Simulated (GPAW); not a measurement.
# Quasiparticle gap of Tellurium (P3_121, 3 atoms a cell) in GPAW, part 2 of 2

Wanted: ground state, empty states, screening and self-energy for Tellurium (P3_121, 3 atoms a cell).

GPAW 26.7.0; PBE and many-body steps on it, plane waves. Known limits of the many-body steps: not at the basis limit; model gap, bands may invert with spin-orbit coupling; no spin-orbit coupling; coarse k mesh.

So far. Step 3 (Bands along the symmetry lines): The gap is 0.154 eV, −0.014 eV from the run before at this level. Step 4 (Empty states on the mesh, 3×3×4 mesh, 131 bands): On this mesh the gap is 0.168 eV.

The database entry behind the starting cell differs from later determinations by our own check (inner coordinate of an old entry), so it need not match the best structure at ambient conditions.

## (5) Screening and self-energy, 3×3×4 mesh, 121 bands, screening to 65 eV

G0W0 replaces the xc potential by the self-energy, built once from these orbitals. Only a window of levels is corrected, while the sums run over the empty bands that the input names.

This step: G0W0 on PBE, plane waves, PAW.

run.py reads:

```python
import json
import numpy as np
from gpaw.mpi import world
from gpaw.response.g0w0 import G0W0

gw = G0W0('full.gpw',
    filename='gw',
    kpts=[0, 13],
    bands=(7, 11),
    ecut=65,
    nbands=121,
    integrate_gamma='WS',
    ppa=True)
gw.calculate()
res = {mode: {k: v for k, v in r.items() if k != 'sigma_eskwn'}
       for mode, r in gw.all_results.items()}

if world.rank == 0:
    with open('result.json', 'w') as f:
        json.dump(res, f, default=lambda x: x.tolist())
```

Command:

```bash
$ mpirun -n 4 gpaw python run.py
```

Numbers of over 12 decimals in the logs are rounded to 6 here.

What it wrote:

```text
Using integrator: PointIntegrator
FrequencyGridDescriptor(from 0.000+0.000j to 0.000+27.211j eV, 2 points)
Nonperiodic BCs:  [False False False]
Using integrator: PointIntegrator
FrequencyGridDescriptor(from 0.000+0.000j to 0.000+27.211j eV, 2 points)
Nonperiodic BCs:  [False False False]
  ___  _ _ _
 |   || | | |
 | | || | | |
 |__ ||_____|
 |___|

BZ k-points: Symmetries present (total): 2

  [... matrices ...]
36 k-points: 3 x 3 x 4 Monkhorst-Pack grid + [0.000000,0.000000,1/8]
14 k-points in the irreducible part of the Brillouin zone
       k-points in crystal coordinates                weights
   0:     0.00000000    0.00000000    0.00000000          1/36
   1:     0.00000000    0.00000000    0.25000000          2/36
   2:     0.00000000    0.00000000    0.50000000          1/36
   3:     0.33333333   -0.33333333   -0.25000000          2/36
   4:     0.33333333   -0.33333333    0.00000000          2/36
   5:     0.33333333   -0.33333333    0.25000000          2/36
   6:     0.33333333   -0.33333333    0.50000000          2/36
   7:     0.33333333    0.00000000   -0.25000000          4/36
   8:     0.33333333    0.00000000    0.00000000          4/36
   9:     0.33333333    0.00000000    0.25000000          4/36
          ...
  13:     0.33333333    0.33333333    0.50000000          2/36

Distributing spins, k-points and bands (1 x 2 x 4) over 4 processes
Number of blocks: 1

Quasi particle states:
k-points (IBZ indices): [0, 13]
Band range: (7, 11)
  [... matrices ...]
Computational parameters:
Plane wave cut-off: 65 eV
Number of bands: 121
Coulomb cutoff: None
Broadening: 0.1 eV

fxc modes: GW
Kernel: RPA
Using Godby-Needs plasmon-pole approximation:
  Fitting energy: i*E0, E0 = 1.000 Hartree
Summing all q:

Calculating screened Coulomb potential
No Coulomb truncation
FrequencyGridDescriptor(from 0.000+0.000j to 0.000+27.211j eV, 2 points)
Removing empty qpoint cache files...

Calculating chi0 body with:
    Ground state adapter containing:
    Number of spins: 1
    Number of kpoints: 36
    Number of irreducible kpoints: 14
    Number of completely occupied states: 9
    Number of partially occupied states: 9
    Occupied states memory: 2.373046875 M / cpu

    Linear response parametrization:
    q_c: [0.0, 0.0, 0.0]
    Number of frequency points: 2
    Planewave cutoff: 65.0
    Number of bands: 121
    Number of planewaves: 109
    Broadening (eta): 1e-06
    comm.size: 4
    kncomm.size: 4
    blockcomm.size: 1

    Memory estimate of potentially large arrays:
        chi0_wGG: 0.362579 M / cpu
Integrating chi0 body.

Symmetries of q_c:
    Direct symmetries (Uq -> q): 2
    Indirect symmetries (TUq -> q): 2
In total 4 allowed symmetries.

  [... matrices ...]
14 groups of equivalent kpoints. 61.111111% reduction.

Integral kind: response function
Integrating chi0 head and wings.

Symmetries of q_c:
    Direct symmetries (Uq -> q): 2
    Indirect symmetries (TUq -> q): 2
In total 4 allowed symmetries.

  [... matrices ...]
14 groups of equivalent kpoints. 61.111111% reduction.

Integral kind: response function wings

Calculating chi0 body with:
    Ground state adapter containing:
    Number of spins: 1
    Number of kpoints: 36
    Number of irreducible kpoints: 14
    Number of completely occupied states: 9
    Number of partially occupied states: 9
    Occupied states memory: 2.373046875 M / cpu

[... the further q-points ...]

Results:
f:      Occupation numbers
eps:     KS-eigenvalues [eV]
vxc:     KS vxc [eV]
exx:     Exact exchange [eV]
sigma:   Self-energies [eV]
dsigma:  Self-energy derivatives
Z:       Renormalization factors
qp:      QP-energies [eV]

k-point 0 (0): (0.000, 0.000, 0.000)                GW
band       f     eps     vxc     exx   sigma  dsigma       Z      qp
                                                                   GW
   7   1.000   4.051 -13.145 -15.093   1.825  -0.312   0.762   3.958
   8   1.000   4.879 -13.491 -15.301   1.719  -0.308   0.765   4.809
   9   0.000   6.732 -14.235 -10.794  -3.018  -0.300   0.769   7.057
  10   0.000   6.732 -14.235 -10.794  -3.018  -0.300   0.769   7.057

k-point 1 (13): (0.333, 0.333, 0.500)                GW
band       f     eps     vxc     exx   sigma  dsigma       Z      qp
                                                                   GW
   7   1.000   5.729 -14.500 -15.214   0.821  -0.291   0.774   5.811
   8   1.000   5.729 -14.500 -15.214   0.821  -0.291   0.774   5.811
   9   0.000   5.897 -13.883 -10.785  -2.715  -0.287   0.777   6.195
  10   0.000   7.057 -13.855 -10.519  -2.968  -0.292   0.774   7.341
```

The job ended after 71 s (4 MPI ranks of Intel Xeon Platinum 8259CL at 2.50GHz (Skylake/Cascade Lake), shared host; peak memory 1.1 GiB; 4.7 min of CPU time).

This step gave:

| Quantity | Value |
| --- | --- |
| G0W0 gap on the points computed | 0.3831 eV |
| least direct G0W0 gap on the computed points | 0.3831 eV |
| Z at the valence top | 0.7743 |
| Z at the conduction bottom | 0.7769 |
| starting gap on the mesh | 0.1680 eV |
| k of the valence top | 0.3333, 0.3333, 0.5 |
| k of the conduction bottom | 0.3333, 0.3333, 0.5 |

The gap on the mesh goes from 0.17 eV to 0.38 eV, a correction of +0.22 eV.

Limits: finite bands, cutoff and mesh; model gap, bands may invert with spin-orbit coupling; no spin-orbit coupling; coarse k mesh. v1 is the top filled band, c1 the lowest empty one. The levels before and after the correction (eV, zero at the valence-band top of each column):

```tsv
	conduction bottom	valence top
Kohn-Sham	0.17	0.00
G0W0	0.38	0.00
```

```tsv
	level	energy (eV)
Kohn-Sham	(0.333 0.333 0.5) v2-v1	0.000
Kohn-Sham	(0.333 0.333 0.5) c1	0.168
Kohn-Sham	(0.333 0.333 0.5) c2	1.328
G0W0	(0.333 0.333 0.5) v2-v1	0.000
G0W0	(0.333 0.333 0.5) c1	0.383
G0W0	(0.333 0.333 0.5) c2	1.530
```

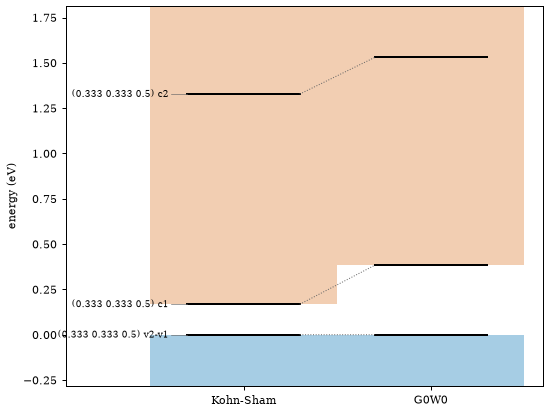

Levels before and after the correction. Shaded: valence and conduction bands.

## (6) Where the time went

Times are wall times on 4 MPI ranks of Intel Xeon Platinum 8259CL at 2.50GHz (Skylake/Cascade Lake), shared host, good to a factor of about two.

```tsv
step	time	share	memory (GiB)
ground state	17 s	10 %	0.7
bands along the symmetry lines	24 s	15 %	0.76
empty states on the mesh	49 s	31 %	0.82
screening and self-energy	71 s	44 %	1.1
```

## (7) Outcome

```json
{"PBE gap": "0.15 eV, indirect (only 14 meV under the direct gap)", "G0W0 gap on the mesh": "0.38 eV", "GW settings": "3×3×4 mesh, 121 bands, screening to 65 eV, Godby-Needs plasmon pole", "known limits": "not at the basis limit; model gap, bands may invert with spin-orbit coupling; no spin-orbit coupling; coarse k mesh"}
```

G0W0 moves the gap on the mesh from 0.17 eV to 0.38 eV (+0.22 eV), with Z of 0.77 and 0.78 at the edges. Only 2 of the mesh's irreducible points were corrected, so a valley elsewhere could overtake. Bands and cutoff are finite, so the gap is not at the basis limit. The miss can reach some tenths of an eV and take either sign; the mesh is an error of its own. These stock PAW sets were not made for GW; the filled d or f shell of Te lies in the frozen core, which bears on start and correction. In the G0W0 run levels were corrected at 2 k points alone, so a gap called «on the mesh» is the least over those, and an edge elsewhere would be missed. The 3×3×4 mesh is coarse for this cell, which bears on the long-range parts of exchange and screening. With atoms this heavy and so narrow a gap, spin-orbit coupling can invert the bands. These scalar-relativistic gaps are then model values, not to be set against experiment, and a spin-orbit change taken from DFT can't simply be added.

[Paths, hosts, dates, memory and timing lines, banners, echoed tables and standing remarks are left out of the program output.]

[Logs are printed without paths, hosts, clocks, repeated set-up lines and the standing remarks that a program may print on its own settings, such as how far it seeks lower states.]

[Runs of the session that timed out or met a known fault of the program may be left out.]

[Hosts, paths, dates, database ids (printed as entryN), source tags and the programs' standing remarks are cut or masked in the printed files.]
